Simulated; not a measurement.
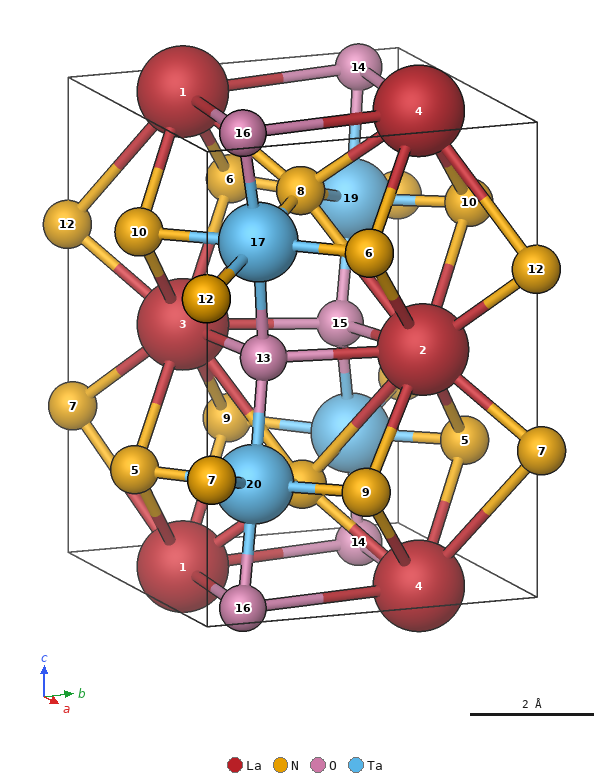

Figure 1. The structure as given in the input (ball-and-stick view of the cell of the calculation, seen slightly off an axis; atoms are numbered from 1 in the order of the input). An atom can appear more than once, as a periodic image.

Run report: LaTaN$_{2}$O, geometry relaxation (part 1 of 3)

System: LaTaN$_{2}$O (P1, 20 atoms in the cell).
Method: DFT PBE+U, scalar-relativistic, plane waves, PAW, Ueff = 4 eV on O p, no spin polarisation.

The structure derives from a Materials Project entry. It belongs to a series of runs on one base structure; here: the perfect supercell shaken and relaxed. Figures and captions count atoms from 1; the log counts them from 0 in places.

**Output**
```
La: projections on atomic orbitals take those of the free atom [Kr 4d10] 4f0 5s2 5p6 5d1 6s2, of charge +0.00 (hamiltonian.pseudopotentials.projection_atoms); the dataset's partial waves leave at most 1.9e-5 of an orbital's norm unspanned inside its sphere
N: projections on atomic orbitals take those of the free atom [He] 2s2 2p3, of charge +0.00 (hamiltonian.pseudopotentials.projection_atoms); the dataset's partial waves leave at most 9.3e-9 of an orbital's norm unspanned inside its sphere
O: projections on atomic orbitals take those of the free atom [He] 2s2 2p4, of charge +0.00 (hamiltonian.pseudopotentials.projection_atoms); the dataset's partial waves leave at most 1.9e-8 of an orbital's norm unspanned inside its sphere
Ta: projections on atomic orbitals take those of the free atom [Kr 4d10 4f14] 5s2 5p6 5d3 6s2, of charge +0.00 (hamiltonian.pseudopotentials.projection_atoms); the dataset's partial waves leave at most 6.0e-5 of an orbital's norm unspanned inside its sphere
Engine: dft, aarch64-unknown-linux-gnu
Pseudopotentials: kind: paw
Pseudopotential: La, paw, valence charge 11, recommended cutoff 420 eV (normal), La.paw
Pseudopotential: N, paw, valence charge 5, recommended cutoff 420 eV (normal), N.paw
Pseudopotential: O, paw, valence charge 6, recommended cutoff 420 eV (normal), O.paw
Pseudopotential: Ta, paw, valence charge 13, recommended cutoff 420 eV (normal), Ta.paw
Functional definition: PBE
  parameter kappa = 0.804
  parameter beta = 0.06672455060314922
  exchange = pbe_x(kappa = kappa, mu = beta*pi^2/3)
  correlation = pbe_c(beta = beta)
Crystal: 20 atoms, lattice volume = 266.667 Å³
Basis set: ecut = 420 eV, 5255 PW (Γ), exchange–correlation on 80×80×108 points (8 copies of the dense FFT grid, shifted against one another)
Bands: 100, of which v1, the nominal top of the filled ones, is band 80 counted from 1 (79 counted from 0)
Symmetry: 1 space group operations
Space group: P1 (ITA 1), of the structure as read, at distance tolerance 6.4e-5 Å
k-points: 10 of 18 (time reversal used)
Non-local potential: La, projectors of the file, l = 0: 3, l = 1: 2, l = 2: 2, l = 3: 3
Non-local potential: N, projectors of the file, l = 0: 2, l = 1: 2, l = 2: 1
Non-local potential: O, projectors of the file, l = 0: 2, l = 1: 2, l = 2: 1
Non-local potential: Ta, projectors of the file, l = 0: 3, l = 1: 2, l = 2: 2, l = 3: 1
PAW form: soft (Blöchl's): semilocal exchange-correlation on the pseudo side does not see the compensation charge
PAW one-centre angular grid: La, 590 points (default); XC on 64 Gauss nodes
PAW one-centre angular grid: N, 110 points (default); XC on 64 Gauss nodes
PAW one-centre angular grid: O, 110 points (default); XC on 64 Gauss nodes
PAW one-centre angular grid: Ta, 590 points (default); XC on 64 Gauss nodes
Initial density: superposition of atomic densities (chi_scale 0.1, normalization cell, long waves of neutral atoms under a Hubbard term (reshape's long-wave potential 0.03 eV rms, cloud 2.78 Å wide))
Initial wavefunctions: pseudopotential atomic-orbital guess
Functional: x = pbe(κ = 0.804, μ = 0.2195149727645171), c = pbe(β = 0.06672455060314922)
SCF iter   1: F=—  HF=-70099.477325 eV  |F-HF|=—  |Δ(HF+E_count)|=         —  Δρ=1.00e-1  dr2=3.86e1  ethr=3.10e-3  ⟨swp⟩=4.1  Hψ=3568  notcnv=0
preconditioner: auto → Resta (q_TF=auto, 2.506 Å⁻¹)  ε∞=6.7  [insulator: Δε(μ)=2.061 eV  Ē_g=10.441 eV  σ=0.020 eV  W_gap=1.00  n_scr=66 (ndim 8)  ℏωp=24.9 eV  f_vac=0.000  D(μ)=0.00/eV (n_scr^D=0)  ε∞_Penn≈6.7]
SCF iter   2: F=—  HF=-70092.310479 eV  |F-HF|=—  |Δ(HF+E_count)|=    7.17e0  Δρ=4.52e-2  dr2=3.70e0  ethr=3.10e-3  ⟨swp⟩=5.1  Hψ=2296  notcnv=0  defer=144
SCF iter   3: F=—  HF=-70092.166077 eV  |F-HF|=—  |Δ(HF+E_count)|=   1.44e-1  Δρ=2.10e-2  dr2=1.07e0  ethr=2.31e-3  ⟨swp⟩=4.0  Hψ=1540  notcnv=0  defer=152
SCF iter   4: F=—  HF=-70092.194203 eV  |F-HF|=—  |Δ(HF+E_count)|=   2.81e-2  Δρ=4.21e-3  dr2=5.22e-2  ethr=6.69e-4  ⟨swp⟩=5.4  Hψ=1632  notcnv=0  defer=153
SCF iter   5: F=—  HF=-70092.201510 eV  |F-HF|=—  |Δ(HF+E_count)|=   7.31e-3  Δρ=2.18e-3  dr2=1.47e-2  ethr=3.26e-5  ⟨swp⟩=4.1  Hψ=1699  notcnv=0  defer=157
SCF iter   6: F=—  HF=-70092.200983 eV  |F-HF|=—  |Δ(HF+E_count)|=   5.27e-4  Δρ=9.40e-4  dr2=2.75e-3  ethr=9.21e-6  ⟨swp⟩=2.4  Hψ=1578  notcnv=0  defer=152
SCF iter   7: F=—  HF=-70092.201086 eV  |F-HF|=—  |Δ(HF+E_count)|=   1.03e-4  Δρ=2.76e-4  dr2=2.37e-4  ethr=1.72e-6  ⟨swp⟩=2.0  Hψ=1373  notcnv=0  defer=152
SCF iter   8: F=—  HF=-70092.201104 eV  |F-HF|=—  |Δ(HF+E_count)|=   1.72e-5  Δρ=1.38e-4  dr2=4.80e-5  ethr=1.48e-7  ⟨swp⟩=2.0  Hψ=1478  notcnv=0  defer=152
SCF iter   9: F=-70092.201103 eV  HF=-70092.201103 eV  |F-HF|=5.02e-7  |Δ(HF+E_count)|=   6.61e-7  Δρ=2.73e-5  dr2=2.18e-6  ethr=1.41e-8  ⟨swp⟩=20.7  Hψ=7377  notcnv=0
SCF 1 converged in 9 iterations: F = -70092.201103 eV  dr2 = 2.18e-6
  greatest PAW one-centre occupation: 0.999 electrons in one spin orbital (limit 2), on the Ta atom at site 16 (counted from 0), in its partial waves of l = 0
relax step   1: F+E_penalty+E_count = -70092.20110336 eV  Δ(F+E_penalty+E_count) = +0.000e0 eV  max|allowed force component| = 2.133e0 eV/Å  Δτ_max = 0.0000 Å  (9 SCF iters, dr2 threshold 2.25e-5 eV, accepted)
Initial density: handed on by an earlier stage of this run
Initial wavefunctions: those handed on with the density
iter 1 solved again at ethr=5.63e-4 eV; its pass at ethr=3.10e-3 eV (dr2=9.00e-1 eV) is discarded
SCF iter   1: F=—  HF=-70092.612293 eV  |F-HF|=—  |Δ(HF+E_count)|=         —  Δρ=1.69e-2  dr2=9.00e-1  ethr=5.63e-4  ⟨swp⟩=1.0  Hψ=4898  notcnv=0  defer=92
preconditioner: auto → Resta (q_TF=auto, 2.506 Å⁻¹)  ε∞=6.3  [insulator: Δε(μ)=0.181 eV  Ē_g=10.806 eV  σ=0.020 eV  W_gap=1.00  n_scr=66 (ndim 8)  ℏωp=24.9 eV  f_vac=0.000  D(μ)=0.00/eV (n_scr^D=0)  ε∞_Penn≈6.3]
SCF iter   2: F=—  HF=-70092.462436 eV  |F-HF|=—  |Δ(HF+E_count)|=   1.50e-1  Δρ=8.43e-3  dr2=1.60e-1  ethr=5.63e-4  ⟨swp⟩=3.0  Hψ=1204  notcnv=0  defer=92
SCF iter   3: F=—  HF=-70092.431437 eV  |F-HF|=—  |Δ(HF+E_count)|=   3.10e-2  Δρ=3.79e-3  dr2=5.10e-2  ethr=1.00e-4  ⟨swp⟩=3.1  Hψ=1612  notcnv=0  defer=149
SCF iter   4: F=—  HF=-70092.422092 eV  |F-HF|=—  |Δ(HF+E_count)|=   9.34e-3  Δρ=8.15e-4  dr2=1.87e-3  ethr=3.19e-5  ⟨swp⟩=2.7  Hψ=1480  notcnv=0  defer=149
SCF iter   5: F=—  HF=-70092.422006 eV  |F-HF|=—  |Δ(HF+E_count)|=   8.64e-5  Δρ=4.25e-4  dr2=4.81e-4  ethr=1.17e-6  ⟨swp⟩=2.3  Hψ=1572  notcnv=0  defer=147
SCF iter   6: F=—  HF=-70092.421977 eV  |F-HF|=—  |Δ(HF+E_count)|=   2.87e-5  Δρ=1.43e-4  dr2=5.31e-5  ethr=6.25e-8  ⟨swp⟩=16.9  Hψ=6650  notcnv=0
SCF iter   7: F=-70092.421985 eV  HF=-70092.421984 eV  |F-HF|=7.43e-7  |Δ(HF+E_count)|=   6.70e-6  Δρ=4.87e-5  dr2=5.90e-6  ethr=3.32e-8  ⟨swp⟩=7.0  Hψ=3771  notcnv=0
SCF 2 converged in 7 iterations: F = -70092.421985 eV  dr2 = 5.90e-6
[... from here on the iterations of each SCF are left out, up to the last one ...]
relax step   2: F+E_penalty+E_count = -70092.42198480 eV  Δ(F+E_penalty+E_count) = -2.209e-1 eV  max|allowed force component| = 1.416e0 eV/Å  Δτ_max = 0.1952 Å  (7 SCF iters, dr2 threshold 1.00e-4 eV, accepted)
preconditioner: auto → Resta (q_TF=auto, 2.506 Å⁻¹)  ε∞=6.2  [insulator: Δε(μ)=1.079 eV  Ē_g=10.937 eV  σ=0.020 eV  W_gap=1.00  n_scr=66 (ndim 8)  ℏωp=24.9 eV  f_vac=0.000  D(μ)=0.00/eV (n_scr^D=0)  ε∞_Penn≈6.2]
SCF 3 converged in 7 iterations: F = -70092.537633 eV  dr2 = 2.53e-6
relax step   3: F+E_penalty+E_count = -70092.53763259 eV  Δ(F+E_penalty+E_count) = -1.156e-1 eV  max|allowed force component| = 1.670e0 eV/Å  Δτ_max = 0.2000 Å  (7 SCF iters, dr2 threshold 1.00e-4 eV, accepted)
preconditioner: auto → Resta (q_TF=auto, 2.506 Å⁻¹)  ε∞=6.3  [insulator: Δε(μ)=0.950 eV  Ē_g=10.867 eV  σ=0.020 eV  W_gap=1.00  n_scr=66 (ndim 8)  ℏωp=24.9 eV  f_vac=0.000  D(μ)=0.00/eV (n_scr^D=0)  ε∞_Penn≈6.3]
SCF 4 converged in 7 iterations: F = -70092.798891 eV  dr2 = 1.90e-6
relax step   4: F+E_penalty+E_count = -70092.79889150 eV  Δ(F+E_penalty+E_count) = -2.613e-1 eV  max|allowed force component| = 2.590e-1 eV/Å  Δτ_max = 0.2000 Å  (7 SCF iters, dr2 threshold 1.00e-4 eV, accepted)
preconditioner: auto → Resta (q_TF=auto, 2.506 Å⁻¹)  ε∞=6.2  [insulator: Δε(μ)=1.325 eV  Ē_g=10.923 eV  σ=0.020 eV  W_gap=1.00  n_scr=66 (ndim 8)  ℏωp=24.9 eV  f_vac=0.000  D(μ)=0.00/eV (n_scr^D=0)  ε∞_Penn≈6.2]
SCF 5 converged in 7 iterations: F = -70092.775179 eV  dr2 = 2.38e-6
relax step   5: F+E_penalty+E_count = -70092.77517887 eV  Δ(F+E_penalty+E_count) = +2.371e-2 eV  max|allowed force component| = 4.118e-1 eV/Å  Δτ_max = 0.2000 Å  (7 SCF iters, dr2 threshold 4.19e-6 eV, rejected (line search))
preconditioner: auto → Resta (q_TF=auto, 2.506 Å⁻¹)  ε∞=6.2  [insulator: Δε(μ)=1.066 eV  Ē_g=10.901 eV  σ=0.020 eV  W_gap=1.00  n_scr=66 (ndim 8)  ℏωp=24.9 eV  f_vac=0.000  D(μ)=0.00/eV (n_scr^D=0)  ε∞_Penn≈6.2]
SCF 6 converged in 9 iterations: F = -70092.842073 eV  dr2 = 4.60e-8
relax step   6: F+E_penalty+E_count = -70092.84207310 eV  Δ(F+E_penalty+E_count) = -4.318e-2 eV  max|allowed force component| = 2.740e-1 eV/Å  Δτ_max = 0.0685 Å  (9 SCF iters, accepted)
preconditioner: auto → Resta (q_TF=auto, 2.506 Å⁻¹)  ε∞=6.2  [insulator: Δε(μ)=1.094 eV  Ē_g=10.901 eV  σ=0.020 eV  W_gap=1.00  n_scr=66 (ndim 8)  ℏωp=24.9 eV  f_vac=0.000  D(μ)=0.00/eV (n_scr^D=0)  ε∞_Penn≈6.2]
SCF 7 converged in 7 iterations: F = -70092.857166 eV  dr2 = 8.34e-7
relax step   7: F+E_penalty+E_count = -70092.85716576 eV  Δ(F+E_penalty+E_count) = -1.509e-2 eV  max|allowed force component| = 1.590e-1 eV/Å  Δτ_max = 0.1000 Å  (7 SCF iters, dr2 threshold 4.69e-6 eV, accepted)
preconditioner: auto → Resta (q_TF=auto, 2.506 Å⁻¹)  ε∞=6.2  [insulator: Δε(μ)=1.111 eV  Ē_g=10.897 eV  σ=0.020 eV  W_gap=1.00  n_scr=66 (ndim 8)  ℏωp=24.9 eV  f_vac=0.000  D(μ)=0.00/eV (n_scr^D=0)  ε∞_Penn≈6.2]
SCF 8 converged in 7 iterations: F = -70092.879776 eV  dr2 = 1.10e-6
relax step   8: F+E_penalty+E_count = -70092.87977615 eV  Δ(F+E_penalty+E_count) = -2.261e-2 eV  max|allowed force component| = 8.001e-2 eV/Å  Δτ_max = 0.0944 Å  (7 SCF iters, dr2 threshold 8.51e-6 eV, accepted)
preconditioner: auto → Resta (q_TF=auto, 2.506 Å⁻¹)  ε∞=6.2  [insulator: Δε(μ)=1.196 eV  Ē_g=10.933 eV  σ=0.020 eV  W_gap=1.00  n_scr=66 (ndim 8)  ℏωp=24.9 eV  f_vac=0.000  D(μ)=0.00/eV (n_scr^D=0)  ε∞_Penn≈6.2]
SCF 9 converged in 8 iterations: F = -70092.857998 eV  dr2 = 1.23e-6
relax step   9: F+E_penalty+E_count = -70092.85799770 eV  Δ(F+E_penalty+E_count) = +2.178e-2 eV  max|allowed force component| = 4.266e-1 eV/Å  Δτ_max = 0.1964 Å  (8 SCF iters, dr2 threshold 1.62e-6 eV, rejected (line search))
preconditioner: auto → Resta (q_TF=auto, 2.506 Å⁻¹)  ε∞=6.1  [insulator: Δε(μ)=1.014 eV  Ē_g=10.980 eV  σ=0.020 eV  W_gap=1.00  n_scr=66 (ndim 8)  ℏωp=24.9 eV  f_vac=0.000  D(μ)=0.00/eV (n_scr^D=0)  ε∞_Penn≈6.1]
SCF 10 converged in 9 iterations: F = -70092.908628 eV  dr2 = 4.57e-8
relax step  10: F+E_penalty+E_count = -70092.90862843 eV  Δ(F+E_penalty+E_count) = -2.885e-2 eV  max|allowed force component| = 1.070e-1 eV/Å  Δτ_max = 0.0982 Å  (9 SCF iters, accepted)
preconditioner: auto → Resta (q_TF=auto, 2.506 Å⁻¹)  ε∞=6.2  [insulator: Δε(μ)=1.108 eV  Ē_g=10.953 eV  σ=0.020 eV  W_gap=1.00  n_scr=66 (ndim 8)  ℏωp=24.9 eV  f_vac=0.000  D(μ)=0.00/eV (n_scr^D=0)  ε∞_Penn≈6.2]
SCF 11 converged in 7 iterations: F = -70092.926070 eV  dr2 = 8.49e-7
relax step  11: F+E_penalty+E_count = -70092.92606993 eV  Δ(F+E_penalty+E_count) = -1.744e-2 eV  max|allowed force component| = 1.440e-1 eV/Å  Δτ_max = 0.0979 Å  (7 SCF iters, dr2 threshold 2.90e-6 eV, accepted)
preconditioner: auto → Resta (q_TF=auto, 2.506 Å⁻¹)  ε∞=6.1  [insulator: Δε(μ)=1.081 eV  Ē_g=10.977 eV  σ=0.020 eV  W_gap=1.00  n_scr=66 (ndim 8)  ℏωp=24.9 eV  f_vac=0.000  D(μ)=0.00/eV (n_scr^D=0)  ε∞_Penn≈6.1]
SCF 12 converged in 5 iterations: F = -70092.947167 eV  dr2 = 1.60e-5
relax step  12: F+E_penalty+E_count = -70092.94716744 eV  Δ(F+E_penalty+E_count) = -2.110e-2 eV  max|allowed force component| = 4.227e-2 eV/Å  Δτ_max = 0.0564 Å  (5 SCF iters, dr2 threshold 2.08e-5 eV, accepted)
SCF iter   1: F=—  HF=-70092.948875 eV  |F-HF|=—  |Δ(HF+E_count)|=         —  Δρ=6.90e-4  dr2=1.09e-3  ethr=1.90e-5  ⟨swp⟩=3.0  Hψ=1901  notcnv=0  defer=152
preconditioner: auto → Resta (q_TF=auto, 2.506 Å⁻¹)  ε∞=6.2  [insulator: Δε(μ)=1.085 eV  Ē_g=10.960 eV  σ=0.020 eV  W_gap=1.00  n_scr=66 (ndim 8)  ℏωp=24.9 eV  f_vac=0.000  D(μ)=0.00/eV (n_scr^D=0)  ε∞_Penn≈6.2]
SCF iter   2: F=—  HF=-70092.948716 eV  |F-HF|=—  |Δ(HF+E_count)|=   1.59e-4  Δρ=3.83e-4  dr2=3.48e-4  ethr=6.80e-7  ⟨swp⟩=2.7  Hψ=1525  notcnv=0  defer=152
SCF iter   3: F=—  HF=-70092.948653 eV  |F-HF|=—  |Δ(HF+E_count)|=   6.31e-5  Δρ=1.51e-4  dr2=6.77e-5  ethr=2.17e-7  ⟨swp⟩=2.0  Hψ=1288  notcnv=0  defer=152
SCF iter   4: F=—  HF=-70092.948630 eV  |F-HF|=—  |Δ(HF+E_count)|=   2.32e-5  Δρ=4.06e-5  dr2=3.35e-6  ethr=4.23e-8  ⟨swp⟩=2.0  Hψ=1284  notcnv=0  defer=152
SCF iter   5: F=—  HF=-70092.948630 eV  |F-HF|=—  |Δ(HF+E_count)|=   4.50e-7  Δρ=1.13e-5  dr2=3.38e-7  ethr=2.09e-9  ⟨swp⟩=2.1  Hψ=1303  notcnv=0  defer=152
SCF iter   6: F=-70092.948630 eV  HF=-70092.948630 eV  |F-HF|=5.75e-8  |Δ(HF+E_count)|=   5.41e-8  Δρ=6.18e-6  dr2=9.60e-8  ethr=6.25e-11  ⟨swp⟩=13.7  Hψ=5329  notcnv=0
SCF 13 converged in 6 iterations: F = -70092.948630 eV  dr2 = 9.60e-8
relax step  13: F+E_penalty+E_count = -70092.94863002 eV  Δ(F+E_penalty+E_count) = -1.463e-3 eV  max|allowed force component| = 1.146e-2 eV/Å  Δτ_max = 0.0105 Å  (6 SCF iters, accepted)
```

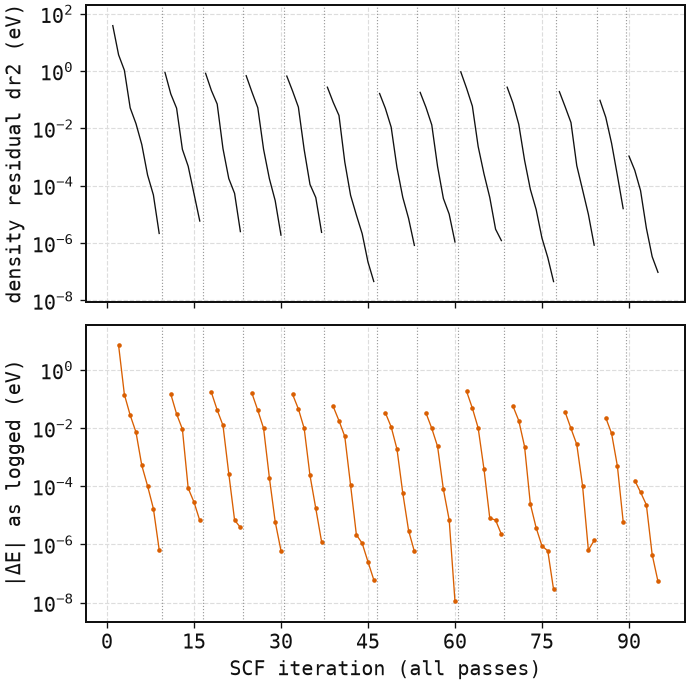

Figure 2. Convergence of the self-consistent field: density residual dr2 and size of the energy change against the SCF iteration. The dotted lines part the SCF passes of the relaxation: geometry steps, rejected trials and re-solves on a re-selected basis. The 13 passes take 5 to 9 iterations each, 95 in all.

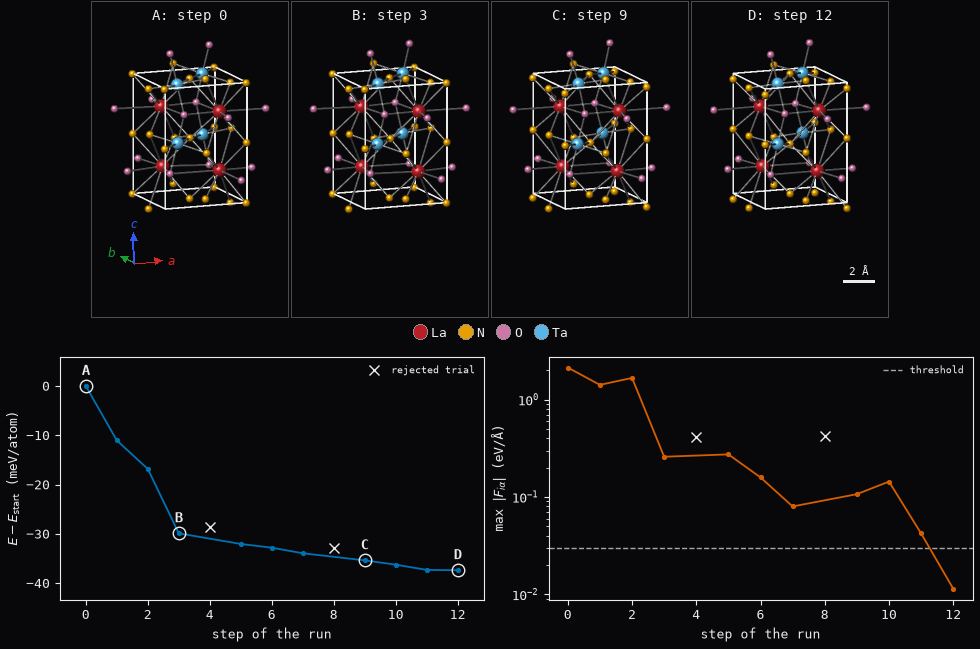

Figure 3. Frames of the relaxation (ball-and-stick view of the cell of the calculation (origin shifted), with bonded neighbours outside it, seen slightly off an axis) above the curves, on which the letters mark them (the first geometry is step 0 here and step 1 in the log).

The PBE+U relaxation behind this (20 atoms in its input) took 81 s on 8 threads of Arm Neoverse V1, with a peak memory of 1.5 GiB. Command: `dft run input.yaml --threads 8 --pin off --max-ram 14336MiB --backend cpu --events-out ev --progress --plain --runs-dir out`. The host was shared, and the program was a development build.
